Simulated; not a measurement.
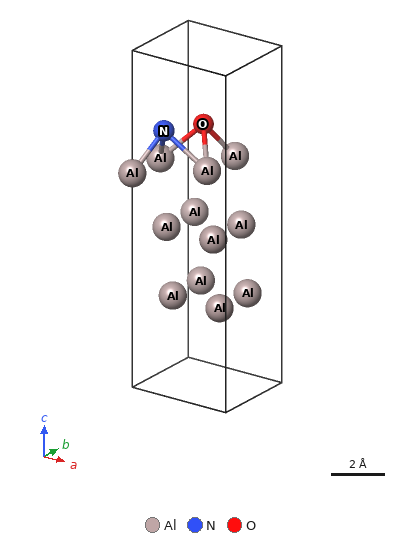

**Figure 1.** The structure as given in the input (ball-and-stick view of the cell of the calculation, with the vacuum cut short, seen slightly off an axis).

# Run report: Al$_{12}$NO, single-point calculation (part 1 of 2)

System: Al$_{12}$NO (slab, 14 atoms in the cell).
Method: DFT PBE, scalar-relativistic, plane waves, PAW, spin-polarised.

The structure derives from an entry of the Crystallography Open Database. Figures and captions count atoms from 1; the log counts them from 0 in places.

The program's output:
```
Engine: dft, aarch64-unknown-linux-gnu
Pseudopotentials: kind: paw
Pseudopotential: Al, paw, valence charge 3, recommended cutoff 420 eV (normal), Al.paw
Pseudopotential: N, paw, valence charge 5, recommended cutoff 420 eV (normal), N.paw
Pseudopotential: O, paw, valence charge 6, recommended cutoff 420 eV (normal), O.paw
Functional definition: PBE
  parameter kappa = 0.804
  parameter beta = 0.06672455060314922
  exchange = pbe_x(kappa = kappa, mu = beta*pi^2/3)
  correlation = pbe_c(beta = beta)
Crystal: 14 atoms, lattice volume = 639.142 Å³
Basis set: ecut = 420 eV, 12591 PW (Γ), exchange–correlation on 80×80×320 points (8 copies of the dense FFT grid, shifted against one another)
Bands: 38, of which v1, the nominal top of the filled ones, is band 24 counted from 1 (23 counted from 0)
Symmetry: 2 space group operations
k-points: 13 of 36 (time reversal used)
Non-local potential: Al, projectors of the file, l = 0: 2, l = 1: 2, l = 2: 1
Non-local potential: N, projectors of the file, l = 0: 2, l = 1: 2, l = 2: 1
Non-local potential: O, projectors of the file, l = 0: 2, l = 1: 2, l = 2: 1
PAW form: soft (Blöchl's): semilocal exchange-correlation on the pseudo side does not see the compensation charge
PAW one-centre angular grid: Al, 110 points (default); XC on 64 Gauss nodes
PAW one-centre angular grid: N, 110 points (default); XC on 64 Gauss nodes
PAW one-centre angular grid: O, 110 points (default); XC on 64 Gauss nodes
Initial density: superposition of atomic densities (neutral atoms: chi_scale 0, normalization atom)
Starting moments: Σ|m| = 1 μB on 1 of 14 sites
Initial wavefunctions: pseudopotential atomic-orbital guess
Functional: x = pbe(κ = 0.804, μ = 0.2195149727645171), c = pbe(β = 0.06672455060314922)
SCF iter   1: F=—  HF=-7400.224360 eV  |F-HF|=—  |Δ(HF+E_count)|=         —  Δρ=2.78e-2 (↑2.05e-2 ↓2.78e-2)  dr2=4.50e1  dr2_m=2.28e-1  M=0.250 μB ∫|m|=0.496 μB  β_m=0.30  ethr=3.10e-3  p=-0.000 e·Å  D=-2.97e-7 V/Å  ΔV_dip=0.00 eV  dr2_dipole=1.30e1  V_vac-E_F(+/−)=6.96/6.96 eV  ⟨swp⟩=8.9  Hψ=6132  notcnv=0  defer=7
efield: sawtooth ramp at fractional position 0.7906 (placed from the atoms, in the widest stretch of the axis that holds none; the zero of the levels goes with the place), width 0.0400; the density the first Hamiltonian is built on has a dipole p = -0.000 e·Å; the dipole correction subtracts the counter field D = -2.97e-7 V/Å, which shifts the + side's vacuum level by +0.00 eV against the − side's; the planar-averaged density in the ramp window peaks in size at 4.2e-7 e/Å³
preconditioner: auto → LDOS  [metal: Δε(μ)=0.031 eV  Ē_g=6.993 eV  σ=0.100 eV  W_gap=0.17  n_scr=66 (ndim 8)  ℏωp=9.7 eV  f_vac=0.542  D(μ)=4.75/eV (n_scr^D=8)]
spin=Collinear: LDOS preconditioning applied to the charge; magnetization (m = ρ↑ − ρ↓) channel mixes plain (no charge-response kernel on spin).
SCF iter   2: F=—  HF=-7397.243364 eV  |F-HF|=—  |Δ(HF+E_count)|=    2.98e0  Δρ=1.54e-2 (↑1.19e-2 ↓1.54e-2)  dr2=1.60e1  dr2_m=8.43e-2  M=0.349 μB ∫|m|=0.547 μB  β_m=0.30  ethr=3.10e-3  p=-0.143 e·Å  D=-4.04e-2 V/Å  ΔV_dip=0.91 eV  dr2_dipole=4.87e0  V_vac-E_F(+/−)=6.77/5.86 eV  ⟨swp⟩=2.3  Hψ=2048  notcnv=0  defer=144  κ⁻¹=1.0e0(r=1)
SCF iter   3: F=—  HF=-7395.897215 eV  |F-HF|=—  |Δ(HF+E_count)|=    1.35e0  Δρ=6.67e-3 (↑6.67e-3 ↓5.77e-3)  dr2=2.34e0  dr2_m=3.60e-2  M=0.529 μB ∫|m|=0.603 μB  β_m=0.30  ethr=3.10e-3  p=-0.377 e·Å  D=-1.07e-1 V/Å  ΔV_dip=2.41 eV  dr2_dipole=7.70e-1  V_vac-E_F(+/−)=6.45/4.03 eV  ⟨swp⟩=3.4  Hψ=1910  notcnv=0  defer=144  κ⁻¹=5.7e-3(r=2)
SCF iter   4: F=—  HF=-7395.861263 eV  |F-HF|=—  |Δ(HF+E_count)|=   3.60e-2  Δρ=4.17e-3 (↑3.79e-3 ↓4.17e-3)  dr2=4.32e-1  dr2_m=2.66e-2  M=0.502 μB ∫|m|=0.571 μB  β_m=0.30  ethr=3.10e-3  p=-0.335 e·Å  D=-9.48e-2 V/Å  ΔV_dip=2.14 eV  dr2_dipole=7.79e-2  V_vac-E_F(+/−)=6.42/4.28 eV  ⟨swp⟩=1.0  Hψ=1196  notcnv=0  defer=144  κ⁻¹=3.0e-4(r=3)
SCF iter   5: F=—  HF=-7395.889330 eV  |F-HF|=—  |Δ(HF+E_count)|=   2.81e-2  Δρ=2.52e-3 (↑1.56e-3 ↓2.52e-3)  dr2=5.92e-2  dr2_m=1.93e-2  M=0.466 μB ∫|m|=0.535 μB  β_m=0.30  ethr=9.18e-4  p=-0.329 e·Å  D=-9.33e-2 V/Å  ΔV_dip=2.11 eV  dr2_dipole=1.01e-2  V_vac-E_F(+/−)=6.30/4.19 eV  ⟨swp⟩=2.5  Hψ=1482  notcnv=0  defer=144  κ⁻¹=9.1e-5(r=4)
SCF iter   6: F=—  HF=-7395.893206 eV  |F-HF|=—  |Δ(HF+E_count)|=   3.88e-3  Δρ=1.75e-3 (↑1.52e-3 ↓1.75e-3)  dr2=2.00e-2  dr2_m=1.35e-2  M=0.458 μB ∫|m|=0.518 μB  β_m=0.30  ethr=1.26e-4  p=-0.346 e·Å  D=-9.81e-2 V/Å  ΔV_dip=2.22 eV  dr2_dipole=3.93e-3  V_vac-E_F(+/−)=6.24/4.02 eV  ⟨swp⟩=2.5  Hψ=1440  notcnv=0  defer=144  κ⁻¹=2.2e-5(r=5)
SCF iter   7: F=—  HF=-7395.899190 eV  |F-HF|=—  |Δ(HF+E_count)|=   5.98e-3  Δρ=1.47e-3 (↑1.15e-3 ↓1.47e-3)  dr2=2.41e-3  dr2_m=9.72e-3  M=0.442 μB ∫|m|=0.497 μB  β_m=0.30  ethr=4.25e-5  p=-0.346 e·Å  D=-9.79e-2 V/Å  ΔV_dip=2.21 eV  dr2_dipole=1.47e-7  V_vac-E_F(+/−)=6.20/3.99 eV  ⟨swp⟩=1.2  Hψ=922  notcnv=0  defer=144  κ⁻¹=4.4e-6(r=6)
SCF iter   8: F=—  HF=-7395.902339 eV  |F-HF|=—  |Δ(HF+E_count)|=   3.15e-3  Δρ=1.23e-3 (↑1.02e-3 ↓1.23e-3)  dr2=1.22e-3  dr2_m=7.28e-3  M=0.428 μB ∫|m|=0.479 μB  β_m=0.30  ethr=5.13e-6  p=-0.347 e·Å  D=-9.82e-2 V/Å  ΔV_dip=2.22 eV  dr2_dipole=4.65e-6  V_vac-E_F(+/−)=6.18/3.96 eV  ⟨swp⟩=2.2  Hψ=1456  notcnv=0  defer=144  κ⁻¹=3.5e-6(r=7)
SCF iter   9: F=—  HF=-7395.904867 eV  |F-HF|=—  |Δ(HF+E_count)|=   2.53e-3  Δρ=9.81e-4 (↑9.49e-4 ↓9.81e-4)  dr2=5.56e-4  dr2_m=5.37e-3  M=0.415 μB ∫|m|=0.463 μB  β_m=1.20  ethr=2.60e-6  p=-0.347 e·Å  D=-9.84e-2 V/Å  ΔV_dip=2.22 eV  dr2_dipole=9.99e-5  V_vac-E_F(+/−)=6.17/3.95 eV  ⟨swp⟩=2.3  Hψ=1463  notcnv=0  defer=144
Mixer restart at iter 9: flushing history
spin-set hold released at iteration 9 (site moments contracting): the magnetisation degrees of freedom join the quasi-Newton model from the next iteration; the mixer history was flushed
SCF iter  10: F=—  HF=-7395.908662 eV  |F-HF|=—  |Δ(HF+E_count)|=   3.80e-3  Δρ=4.10e-4 (↑3.79e-4 ↓4.10e-4)  dr2=3.62e-4  dr2_m=8.34e-4  M=0.375 μB ∫|m|=0.412 μB  β_m=0.41  ethr=1.18e-6  p=-0.347 e·Å  D=-9.84e-2 V/Å  ΔV_dip=2.22 eV  dr2_dipole=1.42e-5  V_vac-E_F(+/−)=6.18/3.95 eV  ⟨swp⟩=3.1  Hψ=2033  notcnv=0  defer=144
density mixer auto → msr1: a metal under ldos (density of states about μ 1.00 of a free-electron gas's, 66 screened modes)
SCF iter  11: F=—  HF=-7395.910180 eV  |F-HF|=—  |Δ(HF+E_count)|=   1.52e-3  Δρ=2.22e-4 (↑2.22e-4 ↓1.65e-4)  dr2=1.91e-4  dr2_m=1.83e-4  M=0.339 μB ∫|m|=0.370 μB  β_m=0.70  ethr=7.70e-7  p=-0.347 e·Å  D=-9.84e-2 V/Å  ΔV_dip=2.22 eV  dr2_dipole=1.26e-6  V_vac-E_F(+/−)=6.18/3.96 eV  ⟨swp⟩=2.8  Hψ=1758  notcnv=0  defer=144
SCF iter  12: F=—  HF=-7395.911788 eV  |F-HF|=—  |Δ(HF+E_count)|=   1.61e-3  Δρ=1.59e-4 (↑1.59e-4 ↓1.41e-4)  dr2=3.13e-5  dr2_m=1.28e-4  M=0.284 μB ∫|m|=0.310 μB  β_m=0.85  ethr=4.06e-7  p=-0.347 e·Å  D=-9.84e-2 V/Å  ΔV_dip=2.22 eV  dr2_dipole=3.01e-6  V_vac-E_F(+/−)=6.19/3.96 eV  ⟨swp⟩=3.3  Hψ=1940  notcnv=0  defer=144
SCF iter  13: F=—  HF=-7395.911940 eV  |F-HF|=—  |Δ(HF+E_count)|=   1.52e-4  Δρ=1.38e-4 (↑1.38e-4 ↓1.28e-4)  dr2=8.54e-6  dr2_m=1.02e-4  M=0.263 μB ∫|m|=0.287 μB  β_m=0.93  ethr=6.66e-8  p=-0.348 e·Å  D=-9.84e-2 V/Å  ΔV_dip=2.22 eV  dr2_dipole=7.73e-7  V_vac-E_F(+/−)=6.19/3.96 eV  ⟨swp⟩=2.3  Hψ=1711  notcnv=0  defer=144
SCF iter  14: F=—  HF=-7395.912285 eV  |F-HF|=—  |Δ(HF+E_count)|=   3.45e-4  Δρ=1.01e-4 (↑9.18e-5 ↓1.01e-4)  dr2=8.72e-6  dr2_m=5.34e-5  M=0.207 μB ∫|m|=0.226 μB  β_m=0.96  ethr=1.82e-8  p=-0.348 e·Å  D=-9.85e-2 V/Å  ΔV_dip=2.23 eV  dr2_dipole=2.27e-7  V_vac-E_F(+/−)=6.19/3.96 eV  ⟨swp⟩=4.2  Hψ=2473  notcnv=0  defer=144
SCF iter  15: F=—  HF=-7395.912464 eV  |F-HF|=—  |Δ(HF+E_count)|=   1.79e-4  Δρ=7.07e-5 (↑6.76e-5 ↓7.07e-5)  dr2=9.31e-6  dr2_m=2.63e-5  M=0.166 μB ∫|m|=0.181 μB  β_m=0.48  ethr=1.82e-8  p=-0.348 e·Å  D=-9.86e-2 V/Å  ΔV_dip=2.23 eV  dr2_dipole=1.96e-7  V_vac-E_F(+/−)=6.19/3.96 eV  ⟨swp⟩=3.2  Hψ=2126  notcnv=0  defer=144
SCF iter  16: F=—  HF=-7395.912598 eV  |F-HF|=—  |Δ(HF+E_count)|=   1.34e-4  Δρ=4.64e-5 (↑3.88e-5 ↓4.64e-5)  dr2=4.25e-6  dr2_m=9.94e-6  M=0.123 μB ∫|m|=0.134 μB  β_m=0.80  ethr=1.82e-8  p=-0.348 e·Å  D=-9.86e-2 V/Å  ΔV_dip=2.23 eV  dr2_dipole=4.48e-8  V_vac-E_F(+/−)=6.19/3.96 eV  ⟨swp⟩=3.2  Hψ=2185  notcnv=0  defer=144
SCF iter  17: F=—  HF=-7395.912700 eV  |F-HF|=—  |Δ(HF+E_count)|=   1.03e-4  Δρ=2.04e-5 (↑1.54e-5 ↓2.04e-5)  dr2=3.53e-6  dr2_m=1.59e-6  M=0.059 μB ∫|m|=0.064 μB  β_m=0.90  ethr=9.04e-9  p=-0.349 e·Å  D=-9.87e-2 V/Å  ΔV_dip=2.23 eV  dr2_dipole=6.59e-7  V_vac-E_F(+/−)=6.19/3.96 eV  ⟨swp⟩=4.0  Hψ=2625  notcnv=0  defer=144
SCF iter  18: F=—  HF=-7395.912719 eV  |F-HF|=—  |Δ(HF+E_count)|=   1.86e-5  Δρ=1.19e-5 (↑8.46e-6 ↓1.19e-5)  dr2=8.62e-7  dr2_m=5.34e-7  M=0.035 μB ∫|m|=0.038 μB  β_m=0.95  ethr=7.51e-9  p=-0.349 e·Å  D=-9.87e-2 V/Å  ΔV_dip=2.23 eV  dr2_dipole=6.71e-8  V_vac-E_F(+/−)=6.19/3.96 eV  ⟨swp⟩=3.1  Hψ=2127  notcnv=0  defer=144
SCF iter  19: F=—  HF=-7395.912727 eV  |F-HF|=—  |Δ(HF+E_count)|=   8.04e-6  Δρ=6.67e-6 (↑4.20e-6 ↓6.67e-6)  dr2=6.21e-7  dr2_m=1.15e-7  M=0.015 μB ∫|m|=0.017 μB  β_m=0.92  ethr=1.83e-9  p=-0.349 e·Å  D=-9.87e-2 V/Å  ΔV_dip=2.23 eV  dr2_dipole=6.87e-8  V_vac-E_F(+/−)=6.19/3.96 eV  ⟨swp⟩=4.1  Hψ=2412  notcnv=0  defer=144
SCF iter  20: F=—  HF=-7395.912729 eV  |F-HF|=—  |Δ(HF+E_count)|=   1.79e-6  Δρ=2.50e-6 (↑2.14e-6 ↓2.50e-6)  dr2=1.60e-7  dr2_m=1.48e-8  M=0.004 μB ∫|m|=0.004 μB  β_m=0.96  ethr=1.32e-9  p=-0.349 e·Å  D=-9.87e-2 V/Å  ΔV_dip=2.23 eV  dr2_dipole=1.56e-8  V_vac-E_F(+/−)=6.19/3.96 eV  ⟨swp⟩=3.2  Hψ=2120  notcnv=0  defer=144
SCF iter  21: F=—  HF=-7395.912729 eV  |F-HF|=—  |Δ(HF+E_count)|=   2.25e-7  Δρ=1.42e-6 (↑1.42e-6 ↓6.25e-7)  dr2=2.09e-8  dr2_m=3.36e-9  M=0.000 μB ∫|m|=0.000 μB  β_m=0.98  ethr=2.13e-10  p=-0.349 e·Å  D=-9.87e-2 V/Å  ΔV_dip=2.23 eV  dr2_dipole=4.30e-10  V_vac-E_F(+/−)=6.19/3.96 eV  ⟨swp⟩=33.0  Hψ=11464  notcnv=0
SCF iter  22: F=—  HF=-7395.912729 eV  |F-HF|=—  |Δ(HF+E_count)|=   1.79e-8  Δρ=6.22e-7 (↑4.66e-7 ↓6.22e-7)  dr2=1.40e-9  dr2_m=1.40e-9  M=0.001 μB ∫|m|=0.001 μB  β_m=0.99  ethr=4.46e-11  p=-0.349 e·Å  D=-9.87e-2 V/Å  ΔV_dip=2.23 eV  dr2_dipole=2.24e-11  V_vac-E_F(+/−)=6.19/3.96 eV  ⟨swp⟩=12.3  Hψ=6861  notcnv=0
SCF iter  23: F=—  HF=-7395.912729 eV  |F-HF|=—  |Δ(HF+E_count)|=   2.18e-8  Δρ=2.40e-7 (↑2.40e-7 ↓2.08e-7)  dr2=5.66e-10  dr2_m=2.30e-10  M=0.001 μB ∫|m|=0.001 μB  β_m=1.00  ethr=2.98e-12  p=-0.349 e·Å  D=-9.87e-2 V/Å  ΔV_dip=2.23 eV  dr2_dipole=8.19e-11  V_vac-E_F(+/−)=6.19/3.96 eV  ⟨swp⟩=11.8  Hψ=6478  notcnv=0
SCF iter  24: F=-7395.912729 eV  HF=-7395.912729 eV  |F-HF|=1.09e-11  |Δ(HF+E_count)|=   3.36e-9  Δρ=5.50e-8 (↑5.37e-8 ↓5.50e-8)  dr2=1.34e-10  dr2_m=6.93e-12  M=0.000 μB ∫|m|=0.000 μB  ethr=1.20e-12  p=-0.349 e·Å  D=-9.87e-2 V/Å  ΔV_dip=2.23 eV  dr2_dipole=3.53e-11  V_vac-E_F(+/−)=6.19/3.96 eV  ⟨swp⟩=9.9  Hψ=6041  notcnv=0
SCF 1 converged in 24 iterations: F = -7395.912729 eV  dr2 = 1.34e-10
  greatest PAW one-centre occupation: 0.881 electrons in one spin orbital (limit 2), on the O atom at site 13 (counted from 0), in its partial waves of l = 0
```

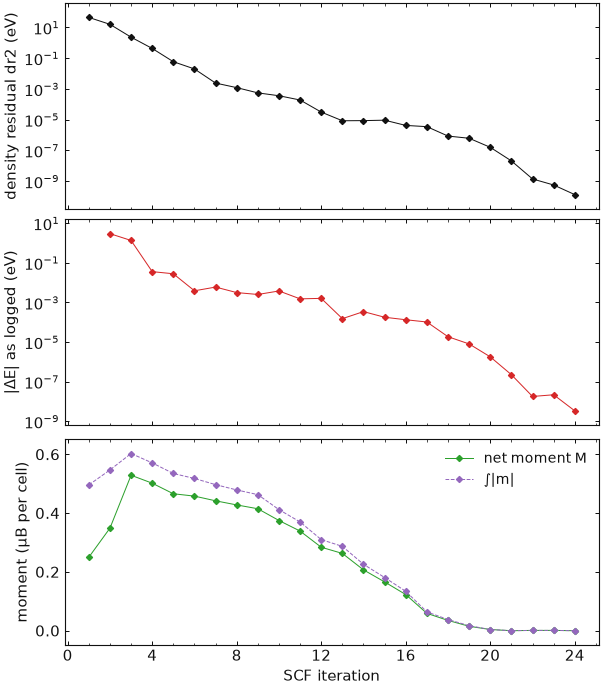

**Figure 2.** Convergence of the self-consistent field: density residual dr2, size of the energy change and magnetic moment against the SCF iteration. The residual falls almost steadily, with no more than small rises. The net moment goes from 0.2 to 0.0 μB per cell, and ∫|m| falls to zero.

The PBE single point behind this (14 atoms in its input) took 34 s (wall time) on 4 threads of Arm Neoverse V2, with a peak memory of 1.3 GiB. Launch command: `dft run input.yaml --threads 4 --pin off --max-ram 12288MiB --backend cpu --events-out ev --progress --plain --runs-dir out`. The host was shared with other jobs. The program was a development build.
